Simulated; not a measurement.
**SiCl (doublet): wave-function methods side by side at distance Si1–Cl2 = 2.510 Å, 6-31G**

Aim: climb from Hartree-Fock through coupled cluster and multireference methods for SiCl (doublet) at one geometry and basis, and see what each rung misses.

Program: an electronic-structure code, Gaussian basis. Level of theory: 6-31G, core rule «outside noble gas», up to 10 orbitals frozen. These are calculated values, not measurements.

To be run: UHF; CCSD(T) on ROHF; CCSD(T) on UHF; BCCD(T) on ROHF; CISD as a restricted active space (open shells left free, so some higher excitations enter); CCSDT(Q) on ROHF; CCSDT(Q) on UHF; CISDTQ; CCSDTQ on ROHF; CCSDTQ on UHF; CASSCF and MRCISD+Q, 3 electrons in 3 orbitals; CASSCF and NEVPT2, 3 electrons in 3 orbitals; CASSCF and MRCISD+Q, 11 electrons in 8 orbitals; CASSCF and NEVPT2, 11 electrons in 8 orbitals; Full CI.

33 further runs of the same task are left out: 2 for a known fault of the program, 28 that didn't finish, 3 set aside as unsound or not needed. Runs told in other sessions of the task aren't counted.

## 1. The geometry

The geometry derives from a PBE0/def2-TZVP stationary point (not a proven minimum). One bond is set to the value named and the two fragments are kept rigid.

2 atoms, charge 0, spin multiplicity 2.

Atoms are counted from 1 here; the program's logs count them from 0.

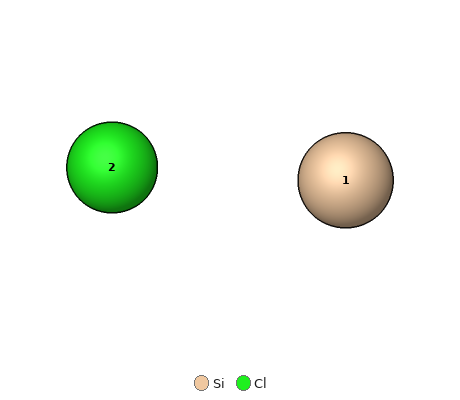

The geometry (silicon light orange, chlorine green); atoms are numbered from 1 in the order of the file.

In the tables R marks a restricted open-shell determinant and U an unrestricted one; 'pair' is the active space of 3 electrons in 3 orbitals; 'valence' is the active space of 11 electrons in 8 orbitals; energies count from the table's Hartree-Fock row.

## 2. UHF

in.yaml

```yaml
crystal:
  periodic: [false, false, false]
  atoms:
    - {symbol: Si, position_ang: [0.000000, 0.000000, 0.000000]}
    - {symbol: Cl, position_ang: [0.000000, 0.000000, 2.510000]}
basis:
  gaussian: {orbitals: 6-31G}
magnetization: {spin_polarized: true, initial_magnetization: 1}
hamiltonian: {xc: hf}
output: {orbitals: {seedname: orbitals}}
```

Started as:

```console
$ dft run in.yaml --threads 1 --pin off --events-out ev --progress --plain --max-ram 2393MiB
```

Output:

```text
Functional definition: HF
  name "HF"
  cite "Fock, Z. Phys. 61, 126 (1930) doi:10.1007/BF01340294"
  parent pbe
  exchange = exact_x
  correlation = 0
280 factors; integrals over basis functions are off by at most 1.2e-4 eV
mean field evaluation 1: about -20362.1754 eV, gradient 1.0e1 eV
mean field evaluation 2: about -20362.1772 eV, gradient 1.0e1 eV
mean field evaluation 4: about -20363.2548 eV, gradient 8.8e-1 eV
mean field evaluation 8: about -20363.2780 eV, gradient 1.8e-3 eV
mean field evaluation 16: about -20359.9428 eV, gradient 6.4e0 eV
mean field -20363.27806414 eV, -748.3366661316 hartree, gradient 1.9e-5 eV, S^2 0.754466; 0 other end points of the search recorded, 0 dependent functions left out
reference -20363.27806414 eV, -748.3366661316 hartree; 16, 15 occupied and 10, 11 virtual orbitals, 280 factors
Total energy: -20363.27806414 eV, -748.3366661316 hartree
```

Run time: 0.12 s. Hardware: 1 thread of AMD EPYC 9R45, shared host.

From the report: ⟨S²⟩ of the determinant 0.754 (pure doublet: 0.75).

## 3. CCSD(T) on ROHF

in.yaml

```yaml
crystal:
  periodic: [false, false, false]
  atoms:
    - {symbol: Si, position_ang: [0.000000, 0.000000, 0.000000]}
    - {symbol: Cl, position_ang: [0.000000, 0.000000, 2.510000]}
basis:
  gaussian: {orbitals: 6-31G}
magnetization: {spin_polarized: false, initial_magnetization: 1}
correlation: {method: ccsd_t, electrons: outside_noble_gas}
```

The command is unchanged.

Output, shortened:

```text
Functional definition: HF
  name "HF"
  cite "Fock, Z. Phys. 61, 126 (1930) doi:10.1007/BF01340294"
  parent pbe
[...]
280 factors; integrals over basis functions are off by at most 1.2e-4 eV
[...]
mean field -20363.26069449 eV, -748.3360278088 hartree, gradient 2.8e-6 eV, S^2 0.750000; 3 other end points of the search recorded, 0 dependent functions left out
[...]
determinant -20363.26069449 eV, -748.3360278088 hartree, with singles and doubles -20365.67564120 eV, -748.4247754635 hartree
determinant -20360.93432326 eV, -748.2505352427 hartree, with singles and doubles -20363.50352785 eV, -748.3449517700 hartree
10 core orbitals not correlated: weight in the atoms' cores, before any rotation towards them, 1.000 or more for the frozen orbitals, at most 0.000 for the correlated occupied ones
reference -20363.26069449 eV, -748.3360278088 hartree; 6, 5 occupied and 10, 11 virtual orbitals, 280 factors
second order -1.95604062 eV of doubles, -0.00881646 eV of singles
cycle   1  -2.41472841 eV  change    2.2e-4 eV  update   1.1e-3
[...]
cycle   7  -2.41488059 eV  change    3.9e-6 eV  update   7.4e-6
perturbative correction -0.07345950 eV, -0.0026995868 hartree
Total energy: -20365.74903459 eV, -748.4274726207 hartree
```

It took 0.42 s on 1 thread of AMD EPYC 9R45, shared host.

From the report: correlation -2.4883 eV; T1 0.025; largest double amplitude 0.10.

## 4. CCSD(T) on UHF

Changes to in.yaml since step 3:

```diff
@@ -7,3 +7,3 @@
   gaussian: {orbitals: 6-31G}
-magnetization: {spin_polarized: false, initial_magnetization: 1}
+magnetization: {spin_polarized: true, initial_magnetization: 1}
 correlation: {method: ccsd_t, electrons: outside_noble_gas}
```

The command is unchanged.

Output, shortened:

```text
Functional definition: HF
  name "HF"
  cite "Fock, Z. Phys. 61, 126 (1930) doi:10.1007/BF01340294"
  parent pbe
[...]
280 factors; integrals over basis functions are off by at most 1.2e-4 eV
[...]
mean field -20363.27806414 eV, -748.3366661316 hartree, gradient 2.3e-6 eV, S^2 0.754467; 9 other end points of the search recorded, 0 dependent functions left out
determinant -20363.27806414 eV, -748.3366661316 hartree, with singles and doubles -20365.67575692 eV, -748.4247797161 hartree
determinant -20360.98177963 eV, -748.2522792324 hartree, with singles and doubles -20363.50465480 eV, -748.3449931848 hartree
determinant -20360.64121538 eV, -748.2397637269 hartree, with singles and doubles -20362.49568598 eV, -748.3079142644 hartree
determinant -20360.30626448 eV, -748.2274545084 hartree, with singles and doubles -20361.88577309 eV, -748.2855003793 hartree
determinant -20360.27984631 eV, -748.2264836585 hartree, with singles and doubles -20362.54265747 eV, -748.3096404349 hartree
determinant -20360.14695393 eV, -748.2215999538 hartree, with singles and doubles -20362.81825300 eV, -748.3197683836 hartree
10 core orbitals not correlated: weight in the atoms' cores, before any rotation towards them, 1.000 or more for the frozen orbitals, at most 0.000 for the correlated occupied ones
reference -20363.27806414 eV, -748.3366661316 hartree; 6, 5 occupied and 10, 11 virtual orbitals, 280 factors
second order -1.95059995 eV of doubles, -0.00000000 eV of singles
cycle   1  -2.39742994 eV  change    2.6e-4 eV  update   1.1e-3
[...]
cycle   7  -2.39756565 eV  change    4.1e-6 eV  update   8.3e-6
perturbative correction -0.07325850 eV, -0.0026922002 hartree
Total energy: -20365.74888829 eV, -748.4274672442 hartree
```

It took 0.64 s on 1 thread of AMD EPYC 9R45, shared host.

From the report: ⟨S²⟩ of the determinant 0.754 (pure doublet: 0.75); correlation -2.4708 eV; T1 0.024; largest double amplitude 0.10.

## 5. BCCD(T) on ROHF

in.yaml

```yaml
crystal:
  periodic: [false, false, false]
  atoms:
    - {symbol: Si, position_ang: [0.000000, 0.000000, 0.000000]}
    - {symbol: Cl, position_ang: [0.000000, 0.000000, 2.510000]}
basis:
  gaussian: {orbitals: 6-31G}
magnetization: {spin_polarized: false, initial_magnetization: 1}
correlation: {method: bccd_t, electrons: outside_noble_gas}
```

Same command.

Output, shortened:

```text
Functional definition: HF
  name "HF"
  cite "Fock, Z. Phys. 61, 126 (1930) doi:10.1007/BF01340294"
  parent pbe
[...]
280 factors; integrals over basis functions are off by at most 1.2e-4 eV
[...]
mean field -20363.26069449 eV, -748.3360278088 hartree, gradient 2.8e-6 eV, S^2 0.750000; 3 other end points of the search recorded, 0 dependent functions left out
[...]
determinant -20363.26069449 eV, -748.3360278088 hartree, with singles and doubles -20365.67564120 eV, -748.4247754635 hartree
determinant -20360.93432326 eV, -748.2505352427 hartree, with singles and doubles -20363.50352785 eV, -748.3449517700 hartree
10 core orbitals not correlated: weight in the atoms' cores, before any rotation towards them, 1.000 or more for the frozen orbitals, at most 0.000 for the correlated occupied ones
reference -20363.26069449 eV, -748.3360278088 hartree; 6, 5 occupied and 10, 11 virtual orbitals, 280 factors
second order -1.95604062 eV of doubles, -0.00881646 eV of singles
cycle   1  -2.39417658 eV  change    2.1e-2 eV  update   1.7e-2
[...]
cycle   9  -2.38972230 eV  change    2.9e-6 eV  update   8.3e-6
perturbative correction -0.10037127 eV, -0.0036885763 hartree
Total energy: -20365.75078807 eV, -748.4275370598 hartree
```

Run time: 0.48 s. Hardware: 1 thread of AMD EPYC 9R45, shared host.

From the report: correlation -2.4901 eV; largest double amplitude 0.10.

## 6. CISD as a restricted active space (open shells left free, so some higher excitations enter)

Changes to in.yaml since step 5:

```diff
@@ -8,2 +8,2 @@
 magnetization: {spin_polarized: false, initial_magnetization: 1}
-correlation: {method: bccd_t, electrons: outside_noble_gas}
+correlation: {active_space: {ras: {orbitals: [5, 1, 10], electrons: 11, max_holes: 2, max_particles: 2}, fixed_orbitals: true}}
```

Same command.

Output:

```text
Functional definition: HF
  name "HF"
  cite "Fock, Z. Phys. 61, 126 (1930) doi:10.1007/BF01340294"
  parent pbe
  exchange = exact_x
  correlation = 0
280 factors; integrals over basis functions are off by at most 1.2e-4 eV
mean field evaluation 1: about -20362.1241 eV, gradient 1.4e1 eV
mean field evaluation 2: about -20362.1255 eV, gradient 1.4e1 eV
mean field evaluation 4: about -20363.2490 eV, gradient 9.0e-1 eV
mean field evaluation 8: about -20363.2607 eV, gradient 2.3e-3 eV
mean field evaluation 16: about -20363.2607 eV, gradient 2.9e-2 eV
mean field -20363.26069449 eV, -748.3360278088 hartree, gradient 2.8e-6 eV, S^2 0.750000; 2 other end points of the search recorded, 0 dependent functions left out
reference -20363.26069449 eV, -748.3360278088 hartree; 16, 15 occupied and 10, 11 virtual orbitals, 280 factors
state -20365.56931873 eV, -748.4208681845 hartree
Total energy: -20365.56931873 eV, -748.4208681845 hartree
```

Wall time 0.36 s (1 thread of AMD EPYC 9R45, shared host).

From the report: 1,886 determinants.

## 7. CCSDT(Q) on ROHF

Changes to in.yaml since step 6:

```diff
@@ -8,2 +8,2 @@
 magnetization: {spin_polarized: false, initial_magnetization: 1}
-correlation: {active_space: {ras: {orbitals: [5, 1, 10], electrons: 11, max_holes: 2, max_particles: 2}, fixed_orbitals: true}}
+correlation: {method: ccsdt_q, electrons: outside_noble_gas}
```

The command is unchanged.

Output, shortened:

```text
Functional definition: HF
  name "HF"
  cite "Fock, Z. Phys. 61, 126 (1930) doi:10.1007/BF01340294"
  parent pbe
[...]
496 factors; integrals over basis functions are off by at most 3.0e-8 eV
[...]
mean field -20363.26086595 eV, -748.3360341096 hartree, gradient 2.7e-6 eV, S^2 0.750000; 3 other end points of the search recorded, 0 dependent functions left out
[...]
determinant -20363.26086595 eV, -748.3360341096 hartree, with singles and doubles -20365.67580446 eV, -748.4247814632 hartree
determinant -20360.93459248 eV, -748.2505451364 hartree, with singles and doubles -20363.50377624 eV, -748.3449608982 hartree
10 core orbitals not correlated: weight in the atoms' cores, before any rotation towards them, 1.000 or more for the frozen orbitals, at most 0.000 for the correlated occupied ones
reference -20363.26086595 eV, -748.3360341096 hartree; 6, 5 occupied and 10, 11 virtual orbitals, 496 factors
second order -1.95608681 eV of doubles, -0.00881621 eV of singles
cycle   1  -2.20625107 eV  change   -2.4e-1 eV  update   9.4e-2
[...]
cycle  19  -2.50540793 eV  change    6.9e-8 eV  update   9.8e-7
perturbative correction -0.00123192 eV, -0.0000452724 hartree
Total energy: -20365.76750580 eV, -748.4281514253 hartree
```

Run time: 2.9 s. Hardware: 1 thread of AMD EPYC 9R45, shared host.

From the report: correlation -2.5066 eV; T1 0.025; largest double amplitude 0.10.

## 8. CCSDT(Q) on UHF

Changes to in.yaml since step 7:

```diff
@@ -7,3 +7,3 @@
   gaussian: {orbitals: 6-31G}
-magnetization: {spin_polarized: false, initial_magnetization: 1}
+magnetization: {spin_polarized: true, initial_magnetization: 1}
 correlation: {method: ccsdt_q, electrons: outside_noble_gas}
```

Launched as before.

Output, shortened:

```text
Functional definition: HF
  name "HF"
  cite "Fock, Z. Phys. 61, 126 (1930) doi:10.1007/BF01340294"
  parent pbe
[...]
496 factors; integrals over basis functions are off by at most 3.0e-8 eV
[...]
mean field -20363.27823448 eV, -748.3366723915 hartree, gradient 2.7e-6 eV, S^2 0.754466; 9 other end points of the search recorded, 0 dependent functions left out
determinant -20363.27823448 eV, -748.3366723915 hartree, with singles and doubles -20365.67592028 eV, -748.4247857194 hartree
determinant -20360.98205241 eV, -748.2522892567 hartree, with singles and doubles -20363.50490358 eV, -748.3450023271 hartree
determinant -20360.64143154 eV, -748.2397716705 hartree, with singles and doubles -20362.49589981 eV, -748.3079221227 hartree
determinant -20360.30650053 eV, -748.2274631832 hartree, with singles and doubles -20361.88601231 eV, -748.2855091703 hartree
determinant -20360.28008779 eV, -748.2264925329 hartree, with singles and doubles -20362.54289210 eV, -748.3096490575 hartree
determinant -20360.14715220 eV, -748.2216072399 hartree, with singles and doubles -20362.81841718 eV, -748.3197744173 hartree
10 core orbitals not correlated: weight in the atoms' cores, before any rotation towards them, 1.000 or more for the frozen orbitals, at most 0.000 for the correlated occupied ones
reference -20363.27823448 eV, -748.3366723915 hartree; 6, 5 occupied and 10, 11 virtual orbitals, 496 factors
second order -1.95064637 eV of doubles, -0.00000000 eV of singles
cycle   1  -2.18946729 eV  change   -2.4e-1 eV  update   9.3e-2
[...]
cycle  19  -2.48810216 eV  change    2.6e-7 eV  update   9.6e-7
perturbative correction -0.00572967 eV, -0.0002105616 hartree
Total energy: -20365.77206632 eV, -748.4283190211 hartree
```

It took 2.8 s on 1 thread of AMD EPYC 9R45, shared host.

From the report: ⟨S²⟩ of the determinant 0.754 (pure doublet: 0.75); correlation -2.4938 eV; T1 0.024; largest double amplitude 0.10.

## 9. CISDTQ

in.yaml

```yaml
crystal:
  periodic: [false, false, false]
  atoms:
    - {symbol: Si, position_ang: [0.000000, 0.000000, 0.000000]}
    - {symbol: Cl, position_ang: [0.000000, 0.000000, 2.510000]}
basis:
  gaussian: {orbitals: 6-31G}
magnetization: {spin_polarized: false, initial_magnetization: 1}
correlation: {active_space: {ras: {orbitals: [5, 1, 10], electrons: 11, max_holes: 4, max_particles: 4}, fixed_orbitals: true}}
```

Same command.

Output:

```text
Functional definition: HF
  name "HF"
  cite "Fock, Z. Phys. 61, 126 (1930) doi:10.1007/BF01340294"
  parent pbe
  exchange = exact_x
  correlation = 0
280 factors; integrals over basis functions are off by at most 1.2e-4 eV
mean field evaluation 1: about -20362.1241 eV, gradient 1.4e1 eV
mean field evaluation 2: about -20362.1255 eV, gradient 1.4e1 eV
mean field evaluation 4: about -20363.2490 eV, gradient 9.0e-1 eV
mean field evaluation 8: about -20363.2607 eV, gradient 2.3e-3 eV
mean field evaluation 16: about -20363.2607 eV, gradient 2.9e-2 eV
mean field -20363.26069449 eV, -748.3360278088 hartree, gradient 2.8e-6 eV, S^2 0.750000; 2 other end points of the search recorded, 0 dependent functions left out
reference -20363.26069449 eV, -748.3360278088 hartree; 16, 15 occupied and 10, 11 virtual orbitals, 280 factors
state -20365.76039285 eV, -748.4278900291 hartree
Total energy: -20365.76039285 eV, -748.4278900291 hartree
```

Run time: 6 s. Hardware: 1 thread of AMD EPYC 9R45, shared host.

From the report: 230,954 determinants.

## 10. CCSDTQ on ROHF

Changes to in.yaml since step 9:

```diff
@@ -8,2 +8,2 @@
 magnetization: {spin_polarized: false, initial_magnetization: 1}
-correlation: {active_space: {ras: {orbitals: [5, 1, 10], electrons: 11, max_holes: 4, max_particles: 4}, fixed_orbitals: true}}
+correlation: {method: ccsdtq, electrons: outside_noble_gas}
```

Launched as before.

Output, shortened:

```text
Functional definition: HF
  name "HF"
  cite "Fock, Z. Phys. 61, 126 (1930) doi:10.1007/BF01340294"
  parent pbe
[...]
496 factors; integrals over basis functions are off by at most 3.0e-8 eV
[...]
mean field -20363.26086595 eV, -748.3360341096 hartree, gradient 2.7e-6 eV, S^2 0.750000; 3 other end points of the search recorded, 0 dependent functions left out
[...]
determinant -20363.26086595 eV, -748.3360341096 hartree, with singles and doubles -20365.67580446 eV, -748.4247814632 hartree
determinant -20360.93459248 eV, -748.2505451364 hartree, with singles and doubles -20363.50377624 eV, -748.3449608982 hartree
10 core orbitals not correlated: weight in the atoms' cores, before any rotation towards them, 1.000 or more for the frozen orbitals, at most 0.000 for the correlated occupied ones
reference -20363.26086595 eV, -748.3360341096 hartree; 6, 5 occupied and 10, 11 virtual orbitals, 496 factors
second order -1.95608681 eV of doubles, -0.00881621 eV of singles
cycle   1  -2.20625085 eV  change   -2.4e-1 eV  update   9.4e-2
[...]
cycle  23  -2.50862220 eV  change    1.5e-8 eV  update   7.7e-7
Total energy: -20365.76948815 eV, -748.4282242751 hartree
```

Run time: 32 s. Hardware: 1 thread of AMD EPYC 9R45, shared host; peak memory 0.49 GiB.

From the report: correlation -2.5086 eV; T1 0.024; largest double amplitude 0.10.

## 11. CCSDTQ on UHF

Changes to in.yaml since step 10:

```diff
@@ -7,3 +7,3 @@
   gaussian: {orbitals: 6-31G}
-magnetization: {spin_polarized: false, initial_magnetization: 1}
+magnetization: {spin_polarized: true, initial_magnetization: 1}
 correlation: {method: ccsdtq, electrons: outside_noble_gas}
```

The command is unchanged.

Output, shortened:

```text
Functional definition: HF
  name "HF"
  cite "Fock, Z. Phys. 61, 126 (1930) doi:10.1007/BF01340294"
  parent pbe
[...]
496 factors; integrals over basis functions are off by at most 3.0e-8 eV
[...]
mean field -20363.27823448 eV, -748.3366723915 hartree, gradient 2.7e-6 eV, S^2 0.754466; 9 other end points of the search recorded, 0 dependent functions left out
determinant -20363.27823448 eV, -748.3366723915 hartree, with singles and doubles -20365.67592028 eV, -748.4247857194 hartree
determinant -20360.98205241 eV, -748.2522892567 hartree, with singles and doubles -20363.50490358 eV, -748.3450023271 hartree
determinant -20360.64143154 eV, -748.2397716705 hartree, with singles and doubles -20362.49589981 eV, -748.3079221227 hartree
determinant -20360.30650053 eV, -748.2274631832 hartree, with singles and doubles -20361.88601231 eV, -748.2855091703 hartree
determinant -20360.28008779 eV, -748.2264925329 hartree, with singles and doubles -20362.54289210 eV, -748.3096490575 hartree
determinant -20360.14715220 eV, -748.2216072399 hartree, with singles and doubles -20362.81841718 eV, -748.3197744173 hartree
10 core orbitals not correlated: weight in the atoms' cores, before any rotation towards them, 1.000 or more for the frozen orbitals, at most 0.000 for the correlated occupied ones
reference -20363.27823448 eV, -748.3366723915 hartree; 6, 5 occupied and 10, 11 virtual orbitals, 496 factors
second order -1.95064637 eV of doubles, -0.00000000 eV of singles
cycle   1  -2.18946715 eV  change   -2.4e-1 eV  update   9.3e-2
[...]
cycle  22  -2.49134135 eV  change    2.5e-7 eV  update   1.3e-6
Total energy: -20365.76957583 eV, -748.4282274975 hartree
```

It took 32 s on 1 thread of AMD EPYC 9R45, shared host; peak memory 0.5 GiB.

From the report: ⟨S²⟩ of the determinant 0.754 (pure doublet: 0.75); correlation -2.4913 eV; T1 0.023; largest double amplitude 0.10.

## 12. CASSCF and MRCISD+Q, 3 electrons in 3 orbitals

in.yaml

```yaml
crystal:
  periodic: [false, false, false]
  atoms:
    - {symbol: Si, position_ang: [0.000000, 0.000000, 0.000000]}
    - {symbol: Cl, position_ang: [0.000000, 0.000000, 2.510000]}
basis:
  gaussian: {orbitals: 6-31G}
magnetization: {spin_polarized: false, initial_magnetization: 1}
correlation: {method: fic_mrcisd_q, electrons: outside_noble_gas, active_space: {window: {electrons: 3, orbitals: 3}}}
```

The command is unchanged.

Output, shortened:

```text
Functional definition: HF
  name "HF"
  cite "Fock, Z. Phys. 61, 126 (1930) doi:10.1007/BF01340294"
  parent pbe
[...]
280 factors; integrals over basis functions are off by at most 1.2e-4 eV
[...]
mean field -20363.26069449 eV, -748.3360278088 hartree, gradient 2.8e-6 eV, S^2 0.750000; 2 other end points of the search recorded, 0 dependent functions left out
reference -20363.26069449 eV, -748.3360278088 hartree; 16, 15 occupied and 10, 11 virtual orbitals, 280 factors
state -20363.64820694 eV, -748.3502686287 hartree
contracted CI cycle   1: correlation 0.00000000 eV, 0.0000000000 hartree, residual 9.22e0 eV
contracted CI cycle   2: correlation -1.80451626 eV, -0.0663147495 hartree, residual 2.16e0 eV
contracted CI cycle   3: correlation -1.95133719 eV, -0.0717103192 hartree, residual 7.82e-1 eV
[...]
contracted CI cycle   3: correlation -1.95040055 eV, -0.0716758980 hartree, residual 8.96e-1 eV
contracted CI cycle   4: correlation -1.97633260 eV, -0.0726288834 hartree, residual 3.12e-1 eV
contracted CI cycle   5: correlation -1.98018802 eV, -0.0727705676 hartree, residual 1.52e-1 eV
contracted CI cycle   6: correlation -1.98107098 eV, -0.0728030157 hartree, residual 6.30e-2 eV
contracted CI cycle   7: correlation -1.98125555 eV, -0.0728097985 hartree, residual 3.27e-2 eV
contracted CI cycle   8: correlation -1.98129492 eV, -0.0728112454 hartree, residual 1.28e-2 eV
contracted CI cycle   9: correlation -1.98129994 eV, -0.0728114298 hartree, residual 4.09e-3 eV
contracted CI cycle  10: correlation -1.98130040 eV, -0.0728114466 hartree, residual 1.24e-3 eV
state -20363.62688441 eV, -748.3494850401 hartree; corrected -20365.73469907 eV, -748.4269458000 hartree
state -20363.64820694 eV, -748.3502686287 hartree; corrected -20365.75281258 eV, -748.4276114593 hartree
Total energy: -20365.75281258 eV, -748.4276114593 hartree
```

Wall time 0.72 s (1 thread of AMD EPYC 9R45, shared host).

From the report: 5 determinants; active occupations 1.95, 1.00, 0.05.

(Part 1 of 2 ends here.)
